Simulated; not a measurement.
# Run report: Ti, single-point calculation

Ti (Fm-3m, 1 atom in the cell), computed with DFT LDA, scalar-relativistic, plane waves, PAW, PAW set soft_1, no spin polarisation.

The structure derives from an entry of the Crystallography Open Database.

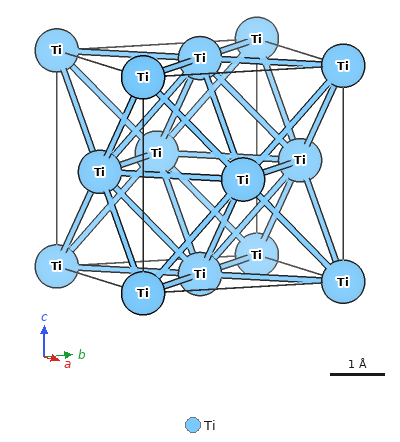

Figure 1. The input geometry (ball-and-stick view of the cell 4 times as large as that of the calculation, set on its symmetry axes, seen slightly off an axis). An atom can appear more than once, as a periodic image.

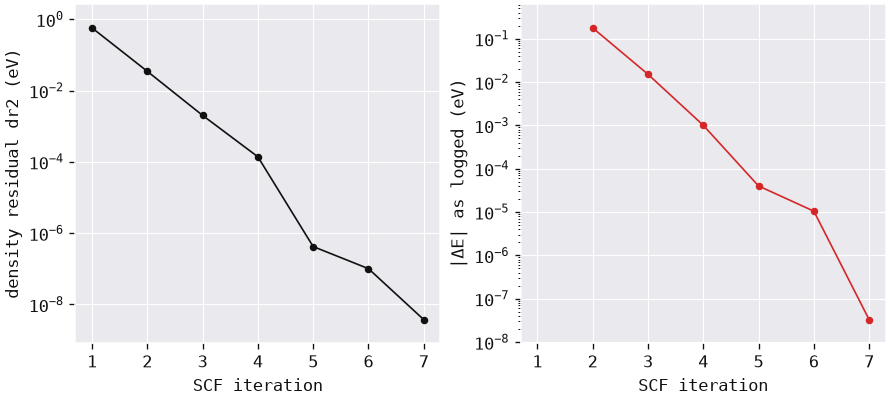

Figure 2. Convergence of the self-consistent field: density residual dr2 and size of the energy change against the SCF iteration. The residual falls at every step.

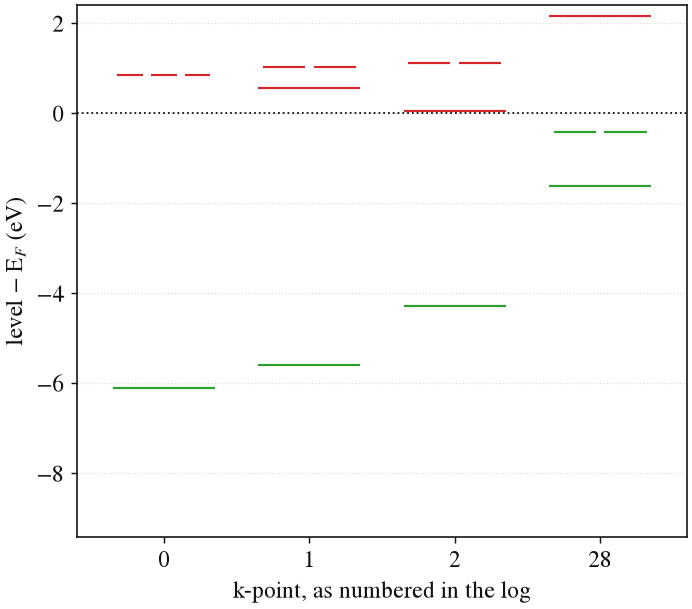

Figure 3. Kohn–Sham levels near the Fermi level (dotted) at the few k-points that the log prints; levels within 0.02 eV of each other stand side by side. The system is metallic on the full mesh.

The input and output of the run follow.

**The input**
```yaml
crystal:
  lattice:
    - [0.0, 2.03, 2.03]
    - [2.03, 0.0, 2.03]
    - [2.03, 2.03, 0.0]
  atoms:
    - { symbol: Ti, position: [0.0, 0.0, 0.0] }
basis:
  ecutwfc: 520.0
kpoints:
  mp_grid: { grid: [8, 8, 8] }
hamiltonian:
  xc: lda
  pseudopotentials: { kind: paw, paw: { folder: soft_1 } }
scf:
  occupations: { method: gaussian, width: 0.1 }
output:
  forces: true
  stress: true
  eigenvalues: true
```

Command:
```bash
dft run input.yaml --threads 2 --pin off --max-ram 4096MiB --backend cpu --events-out ev --progress --plain --runs-dir out
```

**The program's output**
```
Warning: [file] the record states the generating functional pbe (its physics header spells it `PBE`), which answers neither for hamiltonian.xc's functional nor for the lda family's — results may be inconsistent (PPs are generated against a specific XC)
Engine: dft, aarch64-unknown-linux-gnu
Pseudopotentials: kind: paw
Pseudopotential: Ti, paw, valence charge 12, recommended cutoff 420 eV (normal), [file]
Functional definition: SPW92
  exchange = slater_x
  correlation = pw_c
Crystal: 1 atoms, lattice volume = 16.731 Å³
Basis set: ecut = 520 eV, 459 PW (Γ)
Bands: 10, of which v1, the nominal top of the filled ones, is band 6 counted from 1 (5 counted from 0)
Symmetry: 48 space group operations
Space group: Fm-3m (ITA 225), of the structure as read, at distance tolerance 2.6e-5 Å
k-points: 29 of 512
Non-local potential: Ti, projectors of the file, l = 0: 3, l = 1: 2, l = 2: 3, l = 3: 1
PAW form: soft (Blöchl's): semilocal exchange-correlation on the pseudo side does not see the compensation charge
PAW frozen core: Ti, regenerated for the run's functional, and the local potential with it (the file was generated under x = pbe(κ = 0.804, μ = 0.2195149727645171), c = pbe(β = 0.06672455060314922))
PAW one-centre angular grid: Ti, 590 points (default); XC on 64 Gauss nodes
Initial density: superposition of atomic densities (chi_scale 0.1, normalization cell)
Initial wavefunctions: pseudopotential atomic-orbital guess
Functional: x = slater, c = lda
SCF iter   1: F=—  HF=-2450.440946 eV  |F-HF|=—  |Δ(HF+E_count)|=         —  Δρ=5.87e-2  dr2=5.76e-1  ethr=3.10e-3  ⟨swp⟩=4.4  Hψ=1522  notcnv=0
preconditioner: auto → none  [insulator: Δε(μ)=0.101 eV  Ē_g=4.625 eV  σ=0.100 eV  W_gap=0.51  n_scr=0 (ndim 8)  ℏωp=18.2 eV  f_vac=0.000  D(μ)=1.31/eV (n_scr^D=14)  ε∞_Penn≈16.4]
SCF iter   2: F=—  HF=-2450.262002 eV  |F-HF|=—  |Δ(HF+E_count)|=   1.79e-1  Δρ=1.80e-2  dr2=3.48e-2  ethr=3.10e-3  ⟨swp⟩=2.9  Hψ=803  notcnv=0  defer=2
SCF iter   3: F=—  HF=-2450.246830 eV  |F-HF|=—  |Δ(HF+E_count)|=   1.52e-2  Δρ=4.79e-3  dr2=2.02e-3  ethr=2.90e-4  ⟨swp⟩=2.1  Hψ=529  notcnv=0  defer=2
SCF iter   4: F=—  HF=-2450.245819 eV  |F-HF|=—  |Δ(HF+E_count)|=   1.01e-3  Δρ=9.98e-4  dr2=1.39e-4  ethr=1.68e-5  ⟨swp⟩=2.0  Hψ=459  notcnv=0  defer=2
SCF iter   5: F=—  HF=-2450.245779 eV  |F-HF|=—  |Δ(HF+E_count)|=   4.01e-5  Δρ=7.20e-5  dr2=4.21e-7  ethr=1.16e-6  ⟨swp⟩=2.9  Hψ=452  notcnv=0  defer=2
SCF iter   6: F=—  HF=-2450.245768 eV  |F-HF|=—  |Δ(HF+E_count)|=   1.05e-5  Δρ=2.28e-5  dr2=1.01e-7  ethr=8.33e-10  ⟨swp⟩=5.2  Hψ=1386  notcnv=0
SCF iter   7: F=-2450.245768 eV  HF=-2450.245768 eV  |F-HF|=3.21e-9  |Δ(HF+E_count)|=   3.29e-8  Δρ=4.41e-6  dr2=3.75e-9  ethr=8.33e-10  ⟨swp⟩=4.2  Hψ=984  notcnv=0
SCF 1 converged in 7 iterations: F = -2450.245768 eV  dr2 = 3.75e-9
  greatest PAW one-centre occupation: 0.998 electrons in one spin orbital (limit 2), on the Ti atom at site 0 (counted from 0), in its partial waves of l = 0
SCF converged after 7 iterations
Free energy (F): -2450.245768 eV
Harris-Foulkes:  -2450.245768 eV  (|F-HF|=3.21e-9)
Internal energy: -2450.237543 eV  (E = F + TS)
E sigma→0 (E₀):  -2450.241656 eV
Entropy (-TS):   -0.008225 eV (-8.225 meV/atom)
Fermi energy:    13.479968 eV
--- Per-component energies (eV) ---
  E_band       = -151.687206
  E_kinetic    = 281.867649
  E_local      = -856.575758  (includes V_loc(G=0)·N_el)
  E_nonlocal   = 65.021512
  E_hartree    = 339.157805
  E_xc         = -115.193268
  E_vxc        = -145.124760  (∫ρ·V_xc dr)
  E_paw        = -994.036487  (= ΣΔE_a)
  E_vpaw       = -175.193508  (= ΣTr[D̂ρ^β])
  E_aug_tail   = -0.000029  (compensation charges beyond the density's cutoff)
  E_ewald      = -1170.804918
  E_core_change = 0.325951  (= ΣΔE_core)
  E_smearing   = -0.008225  (= −TS)
  E_closure    = -0.000000  (closes the sum)
  Σ components = -2450.245768   (vs F -2450.245768, Δ=0.00e0)
--- Forces (eV/Å), atoms counted from 1 ---
  atom   1  Ti    -0.00000000     0.00000000     0.00000000
  max |Σ_I F_I| component: 6.57e-32 eV/Å
--- Stress (GPa, compression-positive) ---
       -5.014694       0.000000       0.000000
        0.000000      -5.014694      -0.000000
        0.000000       0.000000      -5.014694
  P = ⅓ Tr σ = -5.0147 GPa (-50.147 kbar)
--- Band table (eV; the first three rows and the last of 29) ---
  k-point 0: bands = ["-42.5879", "-18.7087", "-18.7087", "-18.7087", "7.3746", "14.3209", "14.3209", "14.3209", "16.0195", "16.0195"]
  k-point 1: bands = ["-42.5661", "-18.8269", "-18.7234", "-18.7234", "7.8855", "14.0242", "14.4896", "14.4896", "15.9251", "15.9251"]
  k-point 2: bands = ["-42.5132", "-19.1063", "-18.7586", "-18.7586", "9.1984", "13.5176", "14.5845", "14.5845", "16.1078", "16.1078"]
  k-point 28: bands = ["-42.3882", "-19.2111", "-19.2111", "-18.9935", "11.8459", "13.0597", "13.0597", "15.6314", "17.4907", "22.2006"]
```

**Summary**

```tsv
quantity	value
outcome	converged
space group (tolerance 0.01 Å)	Fm-3m (225)
electrons treated	12
free energy	−2450.2458 eV
Fermi energy	13.480 eV
gap on the k-point mesh	none (metallic)
pressure	−5.01 GPa
largest force (length of the vector)	under 0.001 eV/Å
hardware	2 threads of Arm Neoverse V1, 24 GiB of memory available, shared host
peak memory	0.25 GiB
```

Warnings of the run: the PAW datasets were made with another functional. The cell is under a tension of 5.0 GPa at this level, so it is not at its equilibrium volume.
